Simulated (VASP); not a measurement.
# A VASP study of Fe5SiB2 (rev-vdW-DF2): structure first, properties next, part 2 of 8

What structure and properties does rev-vdW-DF2 give Fe5SiB2, and how near are they to the measured ones? The start is a computed cell from the Materials Project.

VASP 6.6.1; rev-vdW-DF2, spin-polarised from a ferromagnetic start; plane waves and PAW (Fe, Si, B).

So far: Starting point; Full relaxation (rev-vdW-DF2).

## 2. Full relaxation (rev-vdW-DF2) (continued)

From OUTCAR (step 2):

```text
ion  position               nearest neighbor table
   1  0.533  0.033  0.838-  15 2.14  16 2.14  13 2.16  12 2.36  11 2.36  10 2.48   9 2.48   2 2.63
                             5 2.66   6 2.80   3 2.90   4 2.90   4 2.90   3 2.90   8 2.99   7 2.99
   2  0.195  0.695  0.162-  15 2.14  16 2.14  14 2.16  12 2.36  11 2.36  10 2.48   9 2.48   1 2.63
                             6 2.66   5 2.80   4 2.90   3 2.90   3 2.90   4 2.90   8 2.99   7 2.99
   3  0.033  0.195  0.500-  13 2.14  14 2.14  15 2.16  11 2.36  12 2.36  10 2.48   9 2.48   4 2.63
                             7 2.66   8 2.80   2 2.90   1 2.90   2 2.90   1 2.90   5 2.99   6 2.99
   4  0.695  0.533  0.500-  13 2.14  14 2.14  16 2.16  12 2.36  11 2.36   9 2.48  10 2.48   3 2.63
                             8 2.66   7 2.80   2 2.90   1 2.90   1 2.90   2 2.90   6 2.99   5 2.99
   5  0.467  0.967  0.162-  15 2.14  16 2.14  14 2.16  12 2.36  11 2.36  10 2.48   9 2.48   6 2.63
                             1 2.66   2 2.80   8 2.90   7 2.90   8 2.90   7 2.90   3 2.99   4 2.99
   6  0.805  0.305  0.838-  15 2.14  16 2.14  13 2.16  12 2.36  11 2.36  10 2.48   9 2.48   5 2.63
                             2 2.66   1 2.80   7 2.90   8 2.90   7 2.90   8 2.90   3 2.99   4 2.99
   7  0.967  0.805  0.500-  14 2.14  13 2.14  16 2.16  11 2.36  12 2.36   9 2.48  10 2.48   8 2.63
                             3 2.66   4 2.80   5 2.90   6 2.90   6 2.90   5 2.90   2 2.99   1 2.99
   8  0.305  0.467  0.500-  14 2.14  13 2.14  15 2.16  12 2.36  11 2.36  10 2.48   9 2.48   7 2.63
                             4 2.66   3 2.80   5 2.90   6 2.90   5 2.90   6 2.90   2 2.99   1 2.99
   9  0.500  0.500  0.000-  16 2.20  15 2.20  13 2.20  14 2.20   6 2.48   7 2.48   1 2.48   2 2.48
                             4 2.48   3 2.48   8 2.48   5 2.48  11 2.57  12 2.57
  10  0.000  0.000  0.000-  15 2.20  16 2.20  13 2.20  14 2.20   6 2.48   8 2.48   1 2.48   2 2.48
                             3 2.48   4 2.48   7 2.48   5 2.48  11 2.57  12 2.57
  11  0.250  0.250  0.000-   1 2.36   2 2.36   4 2.36   5 2.36   6 2.36   8 2.36   3 2.36   7 2.36
                             9 2.57  10 2.57
  12  0.750  0.750  0.000-   1 2.36   2 2.36   3 2.36   5 2.36   6 2.36   7 2.36   4 2.36   8 2.36
                             9 2.57  10 2.57
  13  0.880  0.380  0.261-  14 1.86   4 2.14   3 2.14   8 2.14   7 2.14   1 2.16   6 2.16  10 2.20
                             9 2.20
  14  0.120  0.620  0.739-  13 1.86   8 2.14   7 2.14   4 2.14   3 2.14   5 2.16   2 2.16  10 2.20
                             9 2.20
  15  0.380  0.120  0.500-  16 1.86   2 2.14   5 2.14   6 2.14   1 2.14   8 2.16   3 2.16   9 2.20
                            10 2.20
  16  0.620  0.880  0.500-  15 1.86   2 2.14   5 2.14   6 2.14   1 2.14   7 2.16   4 2.16  10 2.20
                             9 2.20

  LATTYP: Found a body centered tetragonal cell.
 ALAT       =     5.5095110000
 C/A-ratio  =     1.8657804658

 Subroutine GETGRP returns: Found 16 space group operations
 (whereof  8 operations were pure point group operations)

The static configuration has the point symmetry C_4h.
 The point group associated with its full space group is D_4h.

 Found     30 irreducible k-points:

   k-points           NKPTS =     30   k-points in BZ     NKDIM =     30   number of bands    NBANDS=     92

   dimension x,y,z NGX =    48 NGY =   48 NGZ =   48
   dimension x,y,z NGXF=    96 NGYF=   96 NGZF=   96

   ENCUT  =  420.0 eV  30.87 Ry    5.56 a.u.  10.78 10.78 10.78*2*pi/ulx,y,z

   NELECT =     100.0000    total number of electrons

 k-points in reciprocal lattice and weights: Automatic mesh
   0.00000000  0.00000000  0.00000000       0.005
   0.16666667  0.00000000  0.00000000       0.037
   0.33333333 -0.00000000  0.00000000       0.037
   0.50000000 -0.00000000  0.00000000       0.019
   0.16666667  0.16666667  0.00000000       0.037
   0.33333333  0.16666667  0.00000000       0.074
   0.50000000  0.16666667  0.00000000       0.074
  -0.33333333  0.16666667 -0.00000000       0.074
  -0.16666667  0.16666667  0.00000000       0.019
[...]
-0.33333333 -0.33333333  0.33333333       0.009
   0.50000000  0.50000000  0.50000000       0.005

 average (electrostatic) potential at core
       1 -41.4129       2 -41.4129       3 -41.4129       4 -41.4129       5 -41.4129
       6 -41.4129       7 -41.4129       8 -41.4129       9 -41.6314      10 -41.6314
      11 -81.1966      12 -81.1966      13 -25.2209      14 -25.2209      15 -25.2209
      16 -25.2209

 E-fermi :   7.8949

 spin component 1
 k-point     1 :       0.0000    0.0000    0.0000
  band No.  band energies     occupation
    ...
     55       7.0981      1.00000
     56       7.1287      1.00000
     57       7.4034      1.00140
     58       7.5102      1.01016
     59       7.8071      0.83466
     60       8.3756     -0.00176
     61       8.3756     -0.00176
     62       8.5017     -0.00008
     63       8.5017     -0.00008
     64       9.0392     -0.00000
    ...

 k-point     2 :       0.1667    0.0000    0.0000
  band No.  band energies     occupation
    ...
     54       7.2119      1.00001
     55       7.2327      1.00001
     56       7.2821      1.00007
     57       7.4417      1.00309
     58       7.6285      1.03394
     59       8.0103      0.09050
     60       8.1312     -0.03516
     61       8.2407     -0.01729
     62       8.4543     -0.00028
     63       8.7720     -0.00000
    ...

 k-point     3 :       0.3333   -0.0000    0.0000
  band No.  band energies     occupation
    ...
     54       7.0925      1.00000
     55       7.3530      1.00043
     56       7.3773      1.00078
     57       7.6674      1.03414
     58       7.8503      0.68353
     59       8.0558      0.00870
     60       8.1347     -0.03535
     61       8.3701     -0.00198
     62       8.6290     -0.00000
     63       9.3233     -0.00000
    ...

 k-point     4 :       0.5000   -0.0000    0.0000
  band No.  band energies     occupation
    ...
     54       7.1223      1.00000
     55       7.2792      1.00006
     56       7.2792      1.00006
     57       7.8244      0.77850
     58       7.8244      0.77849
     59       8.1727     -0.03216
     60       8.1727     -0.03216
     61       8.9017     -0.00000
     62       8.9017     -0.00000
     63       9.4023     -0.00000
    ...

 k-point     5 :       0.1667    0.1667    0.0000
  band No.  band energies     occupation
    ...
     54       7.2118      1.00001
     55       7.3847      1.00092
     56       7.3921      1.00109
     57       7.4486      1.00353
     58       7.8573      0.65601
     59       8.0220      0.06456
     60       8.0767     -0.01300
     61       8.4089     -0.00084
     62       8.4685     -0.00019
     63       9.2209     -0.00000
    ...

 k-point     6 :       0.3333    0.1667    0.0000
  band No.  band energies     occupation
    ...
     53       7.0815      1.00000
     54       7.1421      1.00000
     55       7.3416      1.00032
     56       7.3824      1.00087
     57       7.5973      1.02819
     58       7.9138      0.42021
     59       8.1758     -0.03159
     60       8.3757     -0.00176
     61       8.5281     -0.00004
     62       8.7215     -0.00000
    ...

Total vdW correction in eV:     13.3466930

  Total        0.0806977      0.0806977     -0.0502718      0.0000000     -0.0000000      0.0000000
  in kB        0.8472379      0.8472379     -0.5277996      0.0000000     -0.0000000      0.0000000
  external PRESSURE =       0.3888921 kB  Pullay stress =       0.0000000 kB

  energy-cutoff  :      420.00
  volume of cell :      152.60
      direct lattice vectors                 reciprocal lattice vectors
    -2.735243883  2.735243883  5.099344131     0.000000000  0.182799056  0.098051825
     2.735243883 -2.735243883  5.099344131     0.182799056  0.000000000  0.098051825
     2.735243883  2.735243883 -5.099344131     0.182799056  0.182799056  0.000000000

 POSITION                                       TOTAL-FORCE (eV/Angst)
 -----------------------------------------------------------------------------------
      0.91561      3.65085     -1.39255         0.002532      0.002532     -0.008573
      1.81963     -0.91561      3.70679        -0.002532     -0.002532     -0.008573
      1.81963      0.91561     -1.39255        -0.002532      0.002532     -0.008573
      0.91561      1.81963      3.70679         0.002532     -0.002532     -0.008573
      1.81963     -0.91561      6.49190        -0.002532     -0.002532      0.008573
      0.91561      3.65085      1.39255         0.002532      0.002532      0.008573
      0.91561      1.81963      6.49190         0.002532     -0.002532      0.008573
      1.81963      0.91561      1.39255        -0.002532      0.002532      0.008573
      0.00000      0.00000      5.09934        -0.000000     -0.000000     -0.000000
     -0.00000      0.00000      0.00000        -0.000000      0.000000     -0.000000
      0.00000      0.00000      2.54967        -0.000000     -0.000000     -0.000000
      0.00000      0.00000      7.64902        -0.000000      0.000000     -0.000000
     -0.66250      2.07275      5.09934        -0.006339     -0.006339     -0.000000
      3.39774      0.66250      0.00000         0.006339      0.006339     -0.000000
      0.66250      2.07275      0.00000         0.006339     -0.006339     -0.000000
      2.07275      0.66250      5.09934        -0.006339      0.006339     -0.000000
 -----------------------------------------------------------------------------------
    total drift:                                0.000000     -0.000000      0.000000

  FREE ENERGIE OF THE ION-ELECTRON SYSTEM (eV)
  ---------------------------------------------------
  free  energy   TOTEN  =      -100.9678169980 eV

  energy  without entropy=     -100.9718024997  energy(sigma->0) =     -100.96914550

Total vdW correction in eV:     13.3466769

 reached required accuracy - stopping structural energy minimisation

 total charge
# of ion       s       p       d       tot
------------------------------------------
    1        0.440   0.618   6.455   7.513
    2        0.440   0.618   6.455   7.513
    3        0.440   0.618   6.455   7.513
    4        0.440   0.618   6.455   7.513
    5        0.440   0.618   6.455   7.513
    6        0.440   0.618   6.455   7.513
    7        0.440   0.618   6.455   7.513
    8        0.440   0.618   6.455   7.513
    9        0.490   0.720   6.426   7.636
   10        0.490   0.720   6.426   7.636
   11        0.751   0.979   0.000   1.730
   12        0.751   0.979   0.000   1.730
   13        0.697   1.184   0.000   1.881
   14        0.697   1.184   0.000   1.881
   15        0.697   1.184   0.000   1.881
   16        0.697   1.184   0.000   1.881
--------------------------------------------------
tot          8.790  13.074  64.495  86.360

 magnetization (x)
# of ion       s       p       d       tot
------------------------------------------
    1        0.001  -0.013   1.571   1.559
    2        0.001  -0.013   1.571   1.559
    3        0.001  -0.013   1.571   1.559
    4        0.001  -0.013   1.571   1.559
    5        0.001  -0.013   1.571   1.559
    6        0.001  -0.013   1.571   1.559
    7        0.001  -0.013   1.571   1.559
    8        0.001  -0.013   1.571   1.559
    9       -0.003  -0.012   1.901   1.886
   10       -0.003  -0.012   1.901   1.886
   11       -0.012  -0.059   0.000  -0.071
   12       -0.012  -0.059   0.000  -0.071
   13       -0.018  -0.085   0.000  -0.103
   14       -0.018  -0.085   0.000  -0.103
   15       -0.018  -0.085   0.000  -0.103
   16       -0.018  -0.085   0.000  -0.103
--------------------------------------------------
tot         -0.097  -0.585  16.373  15.691

[... 6 further parts left out ...]
```

CONTCAR:

```
Fe5SiB2
   1.00000000000000
    -2.7352438825303458    2.7352438825303458    5.0993441307886682
     2.7352438825303458   -2.7352438825303458    5.0993441307886682
     2.7352438825303458    2.7352438825303458   -5.0993441307886682
  Fe              Si              B
    10     2     4
Direct
     0.5308303155912565    0.0308303155912566    0.8347453456860041
     0.1960849699052524    0.6960849699052523    0.1652546543139958
     0.0308303155912566    0.1960849699052524    0.5000000000000000
     0.6960849699052523    0.5308303155912565    0.5000000000000000
     0.4691696844087433    0.9691696844087435    0.1652546543139958
     0.8039150300947477    0.3039150300947476    0.8347453456860041
     0.9691696844087435    0.8039150300947477    0.5000000000000000
     0.3039150300947476    0.4691696844087433    0.5000000000000000
     0.5000000000000000    0.5000000000000000    0.0000000000000000
     0.0000000000000000    0.0000000000000000    0.0000000000000000
     0.2500000000000000    0.2500000000000000    0.0000000000000000
     0.7500000000000000    0.7500000000000000    0.0000000000000000
     0.8788964707095136    0.3788964707095134    0.2577929414190339
     0.1211035292904866    0.6211035292904864    0.7422070585809660
     0.3788964707095134    0.1211035292904866    0.5000000000000000
     0.6211035292904864    0.8788964707095136    0.5000000000000000
```

The magnetic state follows from one typed start and may not be the lowest. The PAW data sets were made with PBE, which is usual practice but a small mismatch for other functionals. The run keeps the 16 symmetry operations of its start, so it cannot find a distortion of lower symmetry.

The steps of the relaxation:

```
step  energy less that of the first step (eV)  largest force (eV/Å)  pressure (GPa)  volume (Å³)
   1                                   0.0000                0.0460           -4.50       156.02
   2                                  -0.0007                0.1394            4.82       149.91
   3                                  -0.0446                0.0867           -0.01       152.90
   4                                  -0.0465                0.0486           -0.01       152.83
   5                                  -0.0478                0.0551           -0.01       152.71
   6                                  -0.0490                0.0221            0.03       152.65
   7                                  -0.0493                0.0122            0.04       152.60
   8                                  -0.0493                0.0093            0.04       152.60
```

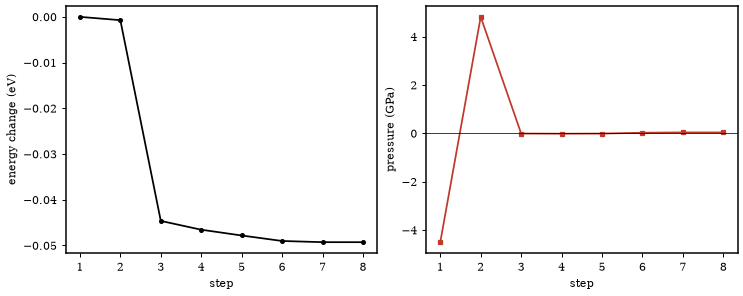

Energy and pressure along the relaxation.

```
conventional cell, symmetrised  before   after  change
                         a (Å)   5.510   5.470  -0.7 %
                         b (Å)   5.510   5.470  -0.7 %
                         c (Å)  10.280  10.199  -0.8 %
              volume (Å³/atom)    9.75    9.54  -2.2 %
```

The atoms that moved most (Å, as changes of fractional coordinates times the final cell):

```
atom      dx      dy      dz  length
 Fe7  -0.008   0.008   0.004   0.012
 Fe4  -0.008   0.008  -0.004   0.012
 Fe5   0.008   0.008   0.004   0.012
 Fe2   0.008   0.008  -0.004   0.012
 Fe3   0.008  -0.008  -0.004   0.012
 Fe1  -0.008  -0.008  -0.004   0.012
 Fe8   0.008  -0.008   0.004   0.012
 Fe6  -0.008  -0.008   0.004   0.012
```

The relaxed structure:

```
Fe Si B
1.0
    -2.73524    2.73524    5.09934
     2.73524   -2.73524    5.09934
     2.73524    2.73524   -5.09934
Fe Si B
10 2 4
Direct
  0.53083 0.03083 0.83475
  0.19608 0.69608 0.16525
  0.03083 0.19608 0.50000
  0.69608 0.53083 0.50000
  0.46917 0.96917 0.16525
  0.80392 0.30392 0.83475
  0.96917 0.80392 0.50000
  0.30392 0.46917 0.50000
  0.50000 0.50000 0.00000
  0.00000 0.00000 0.00000
  0.25000 0.25000 0.00000
  0.75000 0.75000 0.00000
  0.87890 0.37890 0.25779
  0.12110 0.62110 0.74221
  0.37890 0.12110 0.50000
  0.62110 0.87890 0.50000
```

This step gave:

```
electrons                                         : 100
bands                                             : 92
irreducible k-points                              : 30
symmetry operations                               : 16
free energy (TOTEN)                               : -100.9678 eV
energy at zero smearing                           : -100.9691 eV
Fermi energy                                      : 7.895 eV
pressure                                          : 0.03889 GPa
moment of the cell, from the last line of the log : 15.61 μB
metallic                                          : yes
SCF cycles over all ionic steps                   : 73
```

Spin moment in the PAW sphere by atom:

| atom | spin moment in the PAW sphere (μB) |
| --- | --- |
| Fe1 | 1.56 |
| Fe2 | 1.56 |
| Fe3 | 1.56 |
| Fe4 | 1.56 |
| Fe5 | 1.56 |
| Fe6 | 1.56 |
| Fe7 | 1.56 |
| Fe8 | 1.56 |
| Fe9 | 1.89 |
| Fe10 | 1.89 |
| Si11 | -0.07 |
| Si12 | -0.07 |
| B13 | -0.10 |
| B14 | -0.10 |
| B15 | -0.10 |
| B16 | -0.10 |

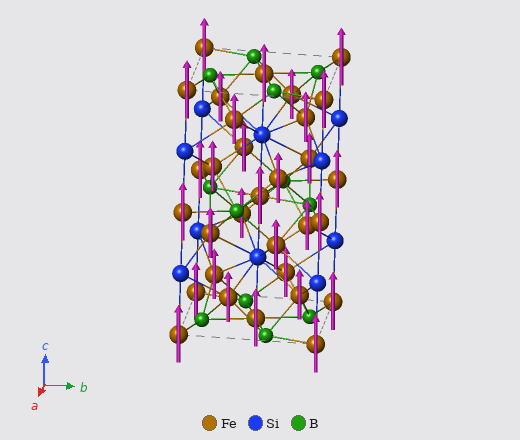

Spin moment in the PAW sphere as arrows, the longest 1.89 μB. Up and down stand for the sign. Arrows give size and sign along the axis of quantisation, drawn up and down the page. Some periodic images of atoms are drawn too.

It ends with a largest force of 0.009 eV/Å and a pressure of 0.04 GPa.

Measured cost of this study's runs, whether or not they are used above (VASP, rev-vdW-DF2, spin-polarised, Fe5SiB2, 16 atoms, cutoff 420 eV), all on 8 MPI ranks of Intel Xeon 6975P-C (Granite Rapids), shared host:

| run | k-mesh | runs | wall time |
| --- | --- | --- | --- |
| cell relaxation | 6×6×6 | 2 | 4.1 to 22 min each |
| SCF | 6×6×6 | 1 | 1.7 min |
| SCF and bands | 6×6×6 | 1 | 10 min |
| SCF and DOS | 9×9×9 | 1 | 9.3 min |
| SCF and field gradients | 6×6×6 | 1 | 6.7 min |
| SCF and optical response | 9×9×9 | 1 | 14 min |

[end of part 2 of 8]

[Lines on the potential files, build, host, timing and source positions are cut from VASP's logs without a mark.]

[Logs are printed without paths, hosts, clocks, repeated set-up lines and the standing remarks that a program may print on its own settings, such as how far it seeks lower states.]

[Hosts, paths, dates, database ids (printed as entryN), source tags and the programs' standing remarks are cut or masked in the printed files.]

[A measured line is paired with the nearest computed mode of its activity, which favours agreement.]

[In band tables of VASP the shares of atoms and orbitals are scaled to a sum of 1 inside the atoms' spheres.]
